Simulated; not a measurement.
# Cu: other elements on the same sites

The structure type of Cu is kept and its elements are changed: Cu → K; Cu → Na. Wanted are volume, gap and formation energy of each.

Method: DFT r2SCAN, scalar-relativistic, plane waves, PAW.

1 further run of the same task is left out (set aside as unsound or not needed).

## 1. The starting structure

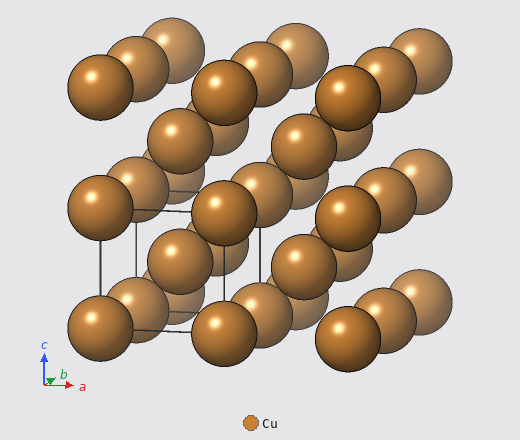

Start, viewed slightly off an axis; copper orange. 2×2×2 cells are drawn. Atoms on the faces are drawn again on the opposite ones. The cell drawn here is the conventional one.

Structure file:

```cif
data_structure
_symmetry_space_group_name_H-M 'I4/mmm'
_symmetry_Int_Tables_number 139
_cell_length_a 2.8954
_cell_length_b 2.8954
_cell_length_c 2.7386
_cell_angle_alpha 90.000
_cell_angle_beta 90.000
_cell_angle_gamma 90.000
_cell_volume 22.96
loop_
_atom_site_label
_atom_site_type_symbol
_atom_site_symmetry_multiplicity
_atom_site_Wyckoff_symbol
_atom_site_fract_x
_atom_site_fract_y
_atom_site_fract_z
_atom_site_occupancy
Cu1 Cu 2 a 0.00000 0.00000 0.00000 1
```

It goes back to an entry of the Materials Project, which need not be the stable form.

This cell was relaxed beforehand with the same method: volume 11.48 Å³/atom, gap on the mesh none (metal).

## 2. Cu → K: the starting cell

The start of K: fractional positions of relaxed Cu, cell scaled by 1.348, a guess from tabulated radii.

## 3. Quick check of gap, pressure and forces (K)

Input file input.yaml:

```yaml
crystal:
  lattice:
    - [-1.9512102195, 1.9512102195, 1.8455729341]
    - [1.9512102195, -1.9512102195, 1.8455729341]
    - [1.9512102195, 1.9512102195, -1.8455729341]
  atoms:
    - { symbol: K, position: [0.0, 0.0, 0.0] }
basis:
  ecutwfc: 500
kpoints:
  mp_grid: { grid: [6, 6, 6] }
hamiltonian:
  xc: r2scan
scf:
  occupations: { method: gaussian, width: 0.1 }
output:
  forces: true
  stress: true
  eigenvalues: true
```

Run with:

```console
$ dft run input.yaml --threads 1 --pin off --max-ram 2560MiB --backend cpu --events-out ev --progress --plain --runs-dir out
```

Output, cut to the lines that bear on the results:

```text
Warning: RAYON_NUM_THREADS=1 ignored (pool sized by the plan → 1); use --threads N
[...]
Pseudopotentials: kind: paw
Pseudopotential: K, paw, valence charge 9, recommended cutoff 500 eV (meta_gga), K.paw
Functional definition: r2SCAN
[...]
Crystal: 1 atoms, lattice volume = 28.106 Å³
Basis set: ecut = 500 eV, 703 PW (Γ), exchange–correlation on 100×100×100 points (64 copies of the dense FFT grid, shifted against one another)
Bands: 9, of which v1, the nominal top of the filled ones, is band 5 counted from 1 (4 counted from 0)
Symmetry: 16 space group operations
Space group: I4/mmm (ITA 139), of the structure as read, at distance tolerance 3.0e-5 Å
k-points: 30 of 216
[...]
SCF iter   6: F=-1541.034247 eV  HF=-1541.034247 eV  |F-HF|=1.30e-9  |Δ(HF+E_count)|=   1.61e-7  Δρ=1.84e-6  dr2=1.12e-9  dr2_τ=3.54e-11  ethr=8.54e-10  ⟨swp⟩=3.1  Hψ=1036  notcnv=0
[...]
SCF converged after 6 iterations
Free energy (F): -1541.034247 eV
[...]
E sigma→0 (E₀):  -1541.028631 eV
Entropy (-TS):   -0.011232 eV (-11.232 meV/atom)
Fermi energy:    8.740696 eV
[...]
--- Forces (eV/Å), atoms counted from 1 ---
  atom   1  K     -0.00000000     0.00000000     0.00000000
[...]
--- Stress (GPa, compression-positive) ---
       19.588762       0.000000      -0.000000
        0.000000      19.588762       0.000000
       -0.000000       0.000000      18.327434
  P = ⅓ Tr σ = 19.1683 GPa (191.683 kbar)
--- Band table (eV; the first three rows and the last of 30) ---
  k-point 0: bands = ["-25.5189", "-7.6387", "-7.6159", "-7.6159", "5.0632", "13.1528", "13.6711", "13.6711", "14.9245"]
[...]
```

It took 1.4 s on 1 thread of Arm Neoverse V2, shared host; peak memory 0.31 GiB.

From the probe: pressure 19.2 GPa, largest force 0.00 eV/Å, gap on this mesh none (metal). With stress or forces this large, a rough relaxation on a coarse mesh goes ahead of the careful one.

## 4. Rough relaxation on the coarse mesh (K)

Edit input.yaml of step 3 so:

```diff
@@ -10,3 +10,3 @@
 kpoints:
-  mp_grid: { grid: [6, 6, 6] }
+  mp_grid: { grid: [8, 8, 8] }
 hamiltonian:
@@ -19 +19,6 @@
   eigenvalues: true
+relax:
+  adjacent_minimum: "off"
+  f_tol: 0.05
+  max_steps: 60
+  cell: { stress_tol: 0.5 }
```

Run with:

```console
$ dft run input.yaml --threads 1 --pin off --max-ram 2560MiB --backend cpu --events-out ev --progress --plain --runs-dir out
```

Output:

```text
Warning: RAYON_NUM_THREADS=1 ignored (pool sized by the plan → 1); use --threads N
Engine: dft, aarch64-unknown-linux-gnu
Pseudopotentials: kind: paw
Pseudopotential: K, paw, valence charge 9, recommended cutoff 500 eV (meta_gga), K.paw
Functional definition: r2SCAN
  parameter k0 = 0.174
  parameter k1 = 0.065
  parameter a1 = 4.9479
  exchange = r2scan_x(k0 = k0, k1 = k1, a1 = a1)
  correlation = r2scan_c
Crystal: 1 atoms, lattice volume = 28.106 Å³
Basis set: ecut = 500 eV, 703 PW (Γ), exchange–correlation on 100×100×100 points (64 copies of the dense FFT grid, shifted against one another)
Bands: 9, of which v1, the nominal top of the filled ones, is band 5 counted from 1 (4 counted from 0)
Symmetry: 16 space group operations
Space group: I4/mmm (ITA 139), of the structure as read, at distance tolerance 3.0e-5 Å
k-points: 59 of 512
Non-local potential: K, projectors of the file, l = 0: 3, l = 1: 2, l = 2: 2
PAW form: soft (Blöchl's): semilocal exchange-correlation on the pseudo side does not see the compensation charge
PAW frozen core: K, regenerated for the run's functional (the file was generated under x = pbe(κ = 0.804, μ = 0.2195149727645171), c = pbe(β = 0.06672455060314922))
PAW one-centre angular grid: K, 302 points (default); XC on 160 Gauss nodes
Initial density: superposition of atomic densities (neutral atoms: chi_scale 0, normalization atom), corrected by the library's trained network
Initial wavefunctions: pseudopotential atomic-orbital guess
Functional: x = r2scan, c = r2scan; τ floored in thin density (d = 2e-4 eV/Å³)
SCF iter   1: F=—  HF=-1541.032788 eV  |F-HF|=—  |Δ(HF+E_count)|=         —  Δρ=4.17e-3  dr2=3.80e-3  dr2_τ=1.81e-3  ethr=1.77e-3  ⟨swp⟩=5.7  Hψ=4087  notcnv=0
preconditioner: auto → none  [metal: Δε(μ)=0.089 eV  Ē_g=18.868 eV  σ=0.100 eV  W_gap=0.40  n_scr=0 (ndim 8)  ℏωp=18.5 eV  f_vac=0.000  D(μ)=1.29/eV (n_scr^D=12)]
SCF iter   2: F=—  HF=-1541.053965 eV  |F-HF|=—  |Δ(HF+E_count)|=   2.12e-2  Δρ=1.86e-3  dr2=8.07e-4  dr2_τ=7.26e-5  ethr=4.22e-5  ⟨swp⟩=2.2  Hψ=1472  notcnv=0  defer=12
SCF iter   3: F=—  HF=-1541.054433 eV  |F-HF|=—  |Δ(HF+E_count)|=   4.68e-4  Δρ=5.74e-4  dr2=9.52e-5  dr2_τ=4.51e-6  ethr=8.97e-6  ⟨swp⟩=2.6  Hψ=793  notcnv=0  defer=12
SCF iter   4: F=—  HF=-1541.054552 eV  |F-HF|=—  |Δ(HF+E_count)|=   1.19e-4  Δρ=1.26e-4  dr2=6.71e-6  dr2_τ=4.52e-8  ethr=1.06e-6  ⟨swp⟩=2.3  Hψ=762  notcnv=0  defer=12
SCF iter   5: F=—  HF=-1541.054559 eV  |F-HF|=—  |Δ(HF+E_count)|=   6.91e-6  Δρ=2.12e-5  dr2=1.40e-7  dr2_τ=4.03e-9  ethr=7.45e-8  ⟨swp⟩=2.1  Hψ=750  notcnv=0  defer=12
SCF iter   6: F=-1541.054559 eV  HF=-1541.054559 eV  |F-HF|=2.99e-9  |Δ(HF+E_count)|=   1.16e-7  Δρ=3.46e-6  dr2=3.21e-9  dr2_τ=1.19e-10  ethr=1.11e-9  ⟨swp⟩=5.7  Hψ=2721  notcnv=0
SCF 1 converged in 6 iterations: F = -1541.054559 eV  dr2 = 3.21e-9
relax step   1: F+E_penalty+E_count = -1541.05455904 eV  Δ(F+E_penalty+E_count) = +0.000e0 eV  max|allowed force component| = 0.000e0 eV/Å  Δτ_max = 0.0000 Å  P = +18.680 GPa  Ω = 28.106 Å³  (6 SCF iters, dr2 threshold 1.00e-7 eV, accepted)
Crystal: 1 atoms, lattice volume = 32.297 Å³
Basis set: ecut = 500 eV, 831 PW (Γ), exchange–correlation on 100×100×100 points (64 copies of the dense FFT grid, shifted against one another)
Initial density: handed on by an earlier stage of this run
Initial wavefunctions: those handed on with the density
iter 1 solved again at ethr=1.11e-4 eV; its pass at ethr=3.10e-3 eV (dr2=9.98e-3 eV) is discarded
SCF iter   1: F=—  HF=-1541.254325 eV  |F-HF|=—  |Δ(HF+E_count)|=         —  Δρ=4.96e-3  dr2=1.02e-2  dr2_τ=9.23e-2  ethr=1.11e-4  ⟨swp⟩=1.0  Hψ=4562  notcnv=0
preconditioner: auto → none  [metal: Δε(μ)=0.031 eV  Ē_g=18.544 eV  σ=0.100 eV  W_gap=0.17  n_scr=4 (ndim 8)  ℏωp=17.3 eV  f_vac=0.000  D(μ)=1.85/eV (n_scr^D=16)]
SCF iter   2: F=—  HF=-1541.476298 eV  |F-HF|=—  |Δ(HF+E_count)|=   2.22e-1  Δρ=2.28e-3  dr2=1.35e-3  dr2_τ=7.83e-4  ethr=1.11e-4  ⟨swp⟩=2.0  Hψ=1062  notcnv=0
SCF iter   3: F=—  HF=-1541.476370 eV  |F-HF|=—  |Δ(HF+E_count)|=   7.17e-5  Δρ=1.05e-3  dr2=3.22e-4  dr2_τ=2.34e-5  ethr=1.50e-5  ⟨swp⟩=2.2  Hψ=730  notcnv=0
SCF iter   4: F=—  HF=-1541.476539 eV  |F-HF|=—  |Δ(HF+E_count)|=   1.69e-4  Δρ=3.45e-4  dr2=3.74e-5  dr2_τ=4.04e-6  ethr=3.58e-6  ⟨swp⟩=2.1  Hψ=751  notcnv=0
SCF iter   5: F=—  HF=-1541.476543 eV  |F-HF|=—  |Δ(HF+E_count)|=   4.55e-6  Δρ=1.36e-4  dr2=5.27e-6  dr2_τ=7.62e-7  ethr=4.16e-7  ⟨swp⟩=2.6  Hψ=752  notcnv=0
SCF iter   6: F=—  HF=-1541.476543 eV  |F-HF|=—  |Δ(HF+E_count)|=   5.29e-7  Δρ=2.11e-5  dr2=1.32e-7  dr2_τ=1.56e-8  ethr=5.85e-8  ⟨swp⟩=2.6  Hψ=779  notcnv=0
SCF iter   7: F=-1541.476543 eV  HF=-1541.476543 eV  |F-HF|=1.48e-9  |Δ(HF+E_count)|=   1.53e-8  Δρ=4.19e-6  dr2=4.92e-9  dr2_τ=6.52e-10  ethr=1.11e-9  ⟨swp⟩=5.3  Hψ=2861  notcnv=0
SCF 2 converged in 7 iterations: F = -1541.476543 eV  dr2 = 4.92e-9
relax step   2: F+E_penalty+E_count = -1541.47654261 eV  Δ(F+E_penalty+E_count) = -4.220e-1 eV  max|allowed force component| = 0.000e0 eV/Å  Δτ_max = 0.0000 Å  P = +13.738 GPa  Ω = 32.297 Å³  energy of the carried Pulay correction = -4.048e-4 eV  (7 SCF iters, dr2 threshold 1.00e-7 eV, accepted)
Crystal: 1 atoms, lattice volume = 36.809 Å³
Basis set: ecut = 500 eV, 951 PW (Γ), exchange–correlation on 100×100×100 points (64 copies of the dense FFT grid, shifted against one another)
iter 1 solved again at ethr=7.20e-5 eV; its pass at ethr=3.10e-3 eV (dr2=6.48e-3 eV) is discarded
SCF iter   1: F=—  HF=-1541.593755 eV  |F-HF|=—  |Δ(HF+E_count)|=         —  Δρ=3.62e-3  dr2=6.52e-3  dr2_τ=8.12e-2  ethr=7.20e-5  ⟨swp⟩=1.0  Hψ=4551  notcnv=0
preconditioner: auto → Kerker (q_TF=auto, 2.157 Å⁻¹)  [metal: Δε(μ)=0.031 eV  Ē_g=5.160 eV  σ=0.100 eV  W_gap=0.17  n_scr=12 (ndim 8)  ℏωp=6.1 eV  f_vac=0.000  D(μ)=1.65/eV (n_scr^D=12)]
SCF iter   2: F=—  HF=-1541.801112 eV  |F-HF|=—  |Δ(HF+E_count)|=   2.07e-1  Δρ=1.32e-3  dr2=6.44e-4  dr2_τ=3.81e-4  ethr=7.20e-5  ⟨swp⟩=2.0  Hψ=1063  notcnv=0
SCF iter   3: F=—  HF=-1541.801375 eV  |F-HF|=—  |Δ(HF+E_count)|=   2.63e-4  Δρ=8.58e-4  dr2=3.18e-4  dr2_τ=1.88e-5  ethr=7.15e-6  ⟨swp⟩=1.5  Hψ=563  notcnv=0
SCF iter   4: F=—  HF=-1541.801495 eV  |F-HF|=—  |Δ(HF+E_count)|=   1.20e-4  Δρ=1.94e-4  dr2=1.70e-5  dr2_τ=9.48e-7  ethr=3.54e-6  ⟨swp⟩=2.5  Hψ=746  notcnv=0
SCF iter   5: F=—  HF=-1541.801508 eV  |F-HF|=—  |Δ(HF+E_count)|=   1.30e-5  Δρ=5.40e-5  dr2=7.77e-7  dr2_τ=1.53e-7  ethr=1.89e-7  ⟨swp⟩=2.0  Hψ=746  notcnv=0
SCF iter   6: F=—  HF=-1541.801509 eV  |F-HF|=—  |Δ(HF+E_count)|=   5.81e-7  Δρ=1.46e-5  dr2=1.22e-7  dr2_τ=3.17e-9  ethr=1.11e-9  ⟨swp⟩=5.5  Hψ=2942  notcnv=0
SCF iter   7: F=-1541.801509 eV  HF=-1541.801509 eV  |F-HF|=4.55e-13  |Δ(HF+E_count)|=   1.51e-7  Δρ=5.81e-6  dr2=1.21e-8  dr2_τ=1.57e-9  ethr=1.11e-9  ⟨swp⟩=5.2  Hψ=2667  notcnv=0
SCF 3 converged in 7 iterations: F = -1541.801509 eV  dr2 = 1.21e-8
relax step   3: F+E_penalty+E_count = -1541.80150894 eV  Δ(F+E_penalty+E_count) = -3.250e-1 eV  max|allowed force component| = 0.000e0 eV/Å  Δτ_max = 0.0000 Å  P = +9.597 GPa  Ω = 36.809 Å³  energy of the carried Pulay correction = -7.832e-4 eV  (7 SCF iters, dr2 threshold 1.00e-7 eV, accepted)
[... from here on, the SCF cycles and remarks between the steps are left out ...]
relax step   4: F+E_penalty+E_count = -1542.05198002 eV  Δ(F+E_penalty+E_count) = -2.505e-1 eV  max|allowed force component| = 0.000e0 eV/Å  Δτ_max = 0.0000 Å  P = +6.267 GPa  Ω = 41.948 Å³  energy of the carried Pulay correction = -1.156e-3 eV  (7 SCF iters, dr2 threshold 1.00e-7 eV, accepted)
relax step   5: F+E_penalty+E_count = -1542.22583539 eV  Δ(F+E_penalty+E_count) = -1.739e-1 eV  max|allowed force component| = 0.000e0 eV/Å  Δτ_max = 0.0000 Å  P = +3.911 GPa  Ω = 47.526 Å³  energy of the carried Pulay correction = -1.505e-3 eV  (7 SCF iters, dr2 threshold 1.00e-7 eV, accepted)
relax step   6: F+E_penalty+E_count = -1542.33957218 eV  Δ(F+E_penalty+E_count) = -1.137e-1 eV  max|allowed force component| = 0.000e0 eV/Å  Δτ_max = 0.0000 Å  P = +2.219 GPa  Ω = 53.596 Å³  energy of the carried Pulay correction = -1.833e-3 eV  (8 SCF iters, dr2 threshold 1.00e-7 eV, accepted)
relax step   7: F+E_penalty+E_count = -1542.40208347 eV  Δ(F+E_penalty+E_count) = -6.251e-2 eV  max|allowed force component| = 0.000e0 eV/Å  Δτ_max = 0.0000 Å  P = +0.916 GPa  Ω = 60.142 Å³  energy of the carried Pulay correction = -2.139e-3 eV  (8 SCF iters, dr2 threshold 1.00e-7 eV, accepted)
relax step   8: F+E_penalty+E_count = -1542.41758897 eV  Δ(F+E_penalty+E_count) = -1.551e-2 eV  max|allowed force component| = 0.000e0 eV/Å  Δτ_max = 0.0000 Å  P = -0.003 GPa  Ω = 65.782 Å³  energy of the carried Pulay correction = -2.370e-3 eV  (7 SCF iters, dr2 threshold 1.00e-7 eV, accepted)
relax step   9: F+E_penalty+E_count = -1542.45431217 eV  Δ(F+E_penalty+E_count) = -3.672e-2 eV  max|allowed force component| = 0.000e0 eV/Å  Δτ_max = 0.0000 Å  P = +0.696 GPa  Ω = 65.782 Å³  stress off target by 6.97e-1 GPa  SCF on the basis re-selected at this cell (its energy is not comparable with the rows above)  (6 SCF iters)
relax step  10: F+E_penalty+E_count = -1542.46918153 eV  Δ(F+E_penalty+E_count) = -1.487e-2 eV  max|allowed force component| = 0.000e0 eV/Å  Δτ_max = 0.0000 Å  P = +0.333 GPa  Ω = 70.560 Å³  energy of the carried Pulay correction = -1.924e-4 eV  (8 SCF iters, dr2 threshold 1.00e-7 eV, accepted)
relax step  11: F+E_penalty+E_count = -1542.47473210 eV  Δ(F+E_penalty+E_count) = -5.551e-3 eV  max|allowed force component| = 0.000e0 eV/Å  Δτ_max = 0.0000 Å  P = +0.053 GPa  Ω = 75.594 Å³  energy of the carried Pulay correction = -4.688e-4 eV  (10 SCF iters, accepted)
iter 1 solved again at ethr=4.93e-8 eV; its pass at ethr=3.10e-3 eV (dr2=4.44e-6 eV) is discarded
SCF iter   1: F=—  HF=-1542.475125 eV  |F-HF|=—  |Δ(HF+E_count)|=         —  Δρ=1.24e-4  dr2=1.24e-6  dr2_τ=6.36e-6  ethr=4.93e-8  ⟨swp⟩=3.1  Hψ=5722  notcnv=0
preconditioner: auto → Kerker (q_TF=auto, 1.914 Å⁻¹)  [metal: Δε(μ)=0.109 eV  Ē_g=4.417 eV  σ=0.100 eV  W_gap=0.48  n_scr=12 (ndim 8)  ℏωp=4.3 eV  f_vac=0.000  D(μ)=1.11/eV (n_scr^D=0)]
SCF iter   2: F=—  HF=-1542.475127 eV  |F-HF|=—  |Δ(HF+E_count)|=   2.62e-6  Δρ=6.60e-5  dr2=3.38e-7  dr2_τ=3.51e-7  ethr=1.38e-8  ⟨swp⟩=2.0  Hψ=741  notcnv=0
SCF iter   3: F=—  HF=-1542.475128 eV  |F-HF|=—  |Δ(HF+E_count)|=   8.29e-7  Δρ=2.94e-6  dr2=1.22e-9  dr2_τ=3.10e-9  ethr=3.76e-9  ⟨swp⟩=2.0  Hψ=799  notcnv=0
SCF iter   4: F=-1542.475128 eV  HF=-1542.475128 eV  |F-HF|=5.31e-10  |Δ(HF+E_count)|=   1.54e-8  Δρ=5.80e-7  dr2=1.13e-10  dr2_τ=4.03e-11  ethr=1.11e-11  ⟨swp⟩=5.5  Hψ=2628  notcnv=0
SCF 12 converged in 4 iterations: F = -1542.475128 eV  dr2 = 1.13e-10
relax step  12: F+E_penalty+E_count = -1542.47512830 eV  Δ(F+E_penalty+E_count) = -3.962e-4 eV  max|allowed force component| = 0.000e0 eV/Å  Δτ_max = 0.0000 Å  P = +0.050 GPa  Ω = 75.594 Å³  stress off target by 5.02e-2 GPa  SCF on the basis re-selected at this cell (its energy is not comparable with the rows above)  (4 SCF iters)
basis re-selected at this cell: Δ(F+E_penalty+E_count) = -3.962e-4 eV, ΔP = -0.003 GPa vs the last step (what re-selecting the basis moved, of the pressure what is left beyond the Pulay correction that the steps carried, after the strain that the cell walked since its last selection, with what the two solves' SCF thresholds leave and, on support functions, any second-order correction that the steps lacked; it is no measure of the basis error at this ecutwfc). This SCF's stress stands 5.02e-2 GPa from its target on what of the cell is left free (relax.cell.stress_tol is 5.00e-1 GPa) and its largest allowed force component is 0.00e0 eV/Å (relax.f_tol is 5.00e-2 eV/Å): within both
SCF converged after 4 iterations
Free energy (F): -1542.475128 eV
Harris-Foulkes:  -1542.475128 eV  (|F-HF|=5.31e-10)
Internal energy: -1542.469598 eV  (E = F + TS)
E sigma→0 (E₀):  -1542.472363 eV
Entropy (-TS):   -0.005530 eV (-5.530 meV/atom)
Fermi energy:    1.725198 eV
--- Per-component energies (eV) ---
  E_band       = -150.522143
  E_kinetic    = 252.193761
  E_local      = -760.020887  (includes V_loc(G=0)·N_el)
  E_nonlocal   = 12.764659
  E_hartree    = 271.274933
  E_xc         = -132.227245
  E_vxc        = -184.019054  (∫ρ·V_xc dr)
  E_paw        = -787.895322  (= ΣΔE_a)
  E_vpaw       = -25.169824  (= ΣTr[D̂ρ^β])
  E_aug_tail   = -0.000002  (compensation charges beyond the density's cutoff)
  E_vtau       = 11.179283  (kinetic-family band-sum trace: ∫τ·v_τ [+ j·A + Jᵃ·Aᵃ] dr)
  E_ewald      = -398.363310
  E_core_change = -0.196185  (= ΣΔE_core)
  E_smearing   = -0.005530  (= −TS)
  E_closure    = 0.000000  (closes the sum)
  Σ components = -1542.475128   (vs F -1542.475128, Δ=0.00e0)
--- Forces (eV/Å), atoms counted from 1 ---
  atom   1  K      0.00000000     0.00000000     0.00000000
  max |Σ_I F_I| component: 6.90e-31 eV/Å
--- Stress (GPa, compression-positive) ---
        0.050177      -0.000000      -0.000000
       -0.000000       0.050177      -0.000000
       -0.000000      -0.000000       0.049819
  P = ⅓ Tr σ = 0.0501 GPa (0.501 kbar)
--- Band table (eV; the first three rows and the last of 59) ---
  k-point 0: bands = ["-31.8969", "-14.5710", "-14.5702", "-14.5702", "-0.5632", "6.2335", "6.5388", "6.5388", "7.1658"]
  k-point 1: bands = ["-31.8964", "-14.5798", "-14.5738", "-14.5700", "-0.3684", "5.8713", "6.3114", "6.6983", "6.9227"]
  k-point 2: bands = ["-31.8951", "-14.6027", "-14.5806", "-14.5694", "0.1983", "4.7568", "5.8825", "6.9799", "7.1667"]
  k-point 58: bands = ["-31.8901", "-14.6181", "-14.6181", "-14.6118", "3.4015", "3.5986", "5.1703", "5.1703", "5.8705"]
--- Relaxed structure (10 steps of the walk, 10 accepted, 2 SCFs on fresh bases) ---
  F+E_penalty+E_count = -1542.47512830 eV   max|allowed force component| = 0.000e0 eV/Å   (the final SCF, on the basis selected at the relaxed cell)
  cell:  # Å, volume = 75.5937 Å³
    - [-2.7135872669288346, 2.7135872669288346, 2.5664792161852414]
    - [2.7135872669288346, -2.7135872669288346, 2.5664792161852414]
    - [2.7135872669288346, 2.7135872669288346, -2.5664792161852414]
  atoms:
    - { symbol: K, position: [0.0, 0.0, 0.0] }
```

It took 44 s on 1 thread of Arm Neoverse V2, shared host; peak memory 0.54 GiB.

Step by step:

```
step  energy from step 1 (eV/cell)  largest force component (eV/Å)  pressure (GPa)  volume (Å³)
   1                        0.0000                          0.0000           18.68        28.11
   2                       -0.4220                          0.0000           13.74        32.30
   3                       -0.7469                          0.0000            9.60        36.81
   4                       -0.9974                          0.0000            6.27        41.95
   5                       -1.1713                          0.0000            3.91        47.53
   6                       -1.2850                          0.0000            2.22        53.60
   7                       -1.3475                          0.0000            0.92        60.14
   8                       -1.3630                          0.0000            0.00        65.78
   9                       -1.3998                          0.0000            0.70        65.78
  10                       -1.4146                          0.0000            0.33        70.56
  11                       -1.4202                          0.0000            0.05        75.59
  12                       -1.4206                          0.0000            0.05        75.59
```

Step 1 is the start. Steps 9, 12 each repeat the geometry before them on a plane-wave basis chosen anew, so the energy can jump there without any move.

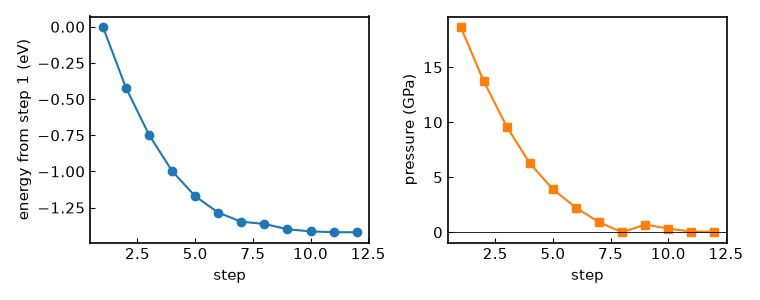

Energy and pressure along the relaxation.

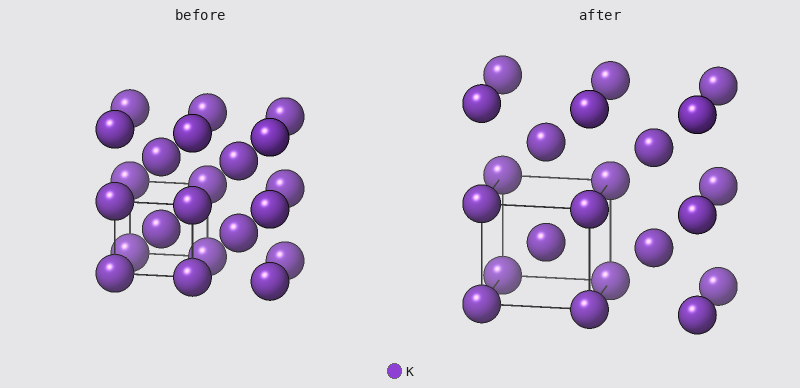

Before and after, at one scale.

Lengths and angles in the start's conventional setting:

|  | before | after | change |
| --- | --- | --- | --- |
| a (Å) | 3.902 | 5.427 | +39.1 % |
| b (Å) | 3.902 | 5.427 | +39.1 % |
| c (Å) | 3.691 | 5.133 | +39.1 % |
| volume (Å³/atom) | 28.11 | 75.59 | +169.0 % |
| shortest distance (Å) | 3.320 | 4.617 | +39.1 % |
| space group (0.01 Å) | I4/mmm | I4/mmm | same |

Forces and stress were held to the start's 16 operations: a distortion of lower symmetry was not tested.

[end of part 1 of 3]
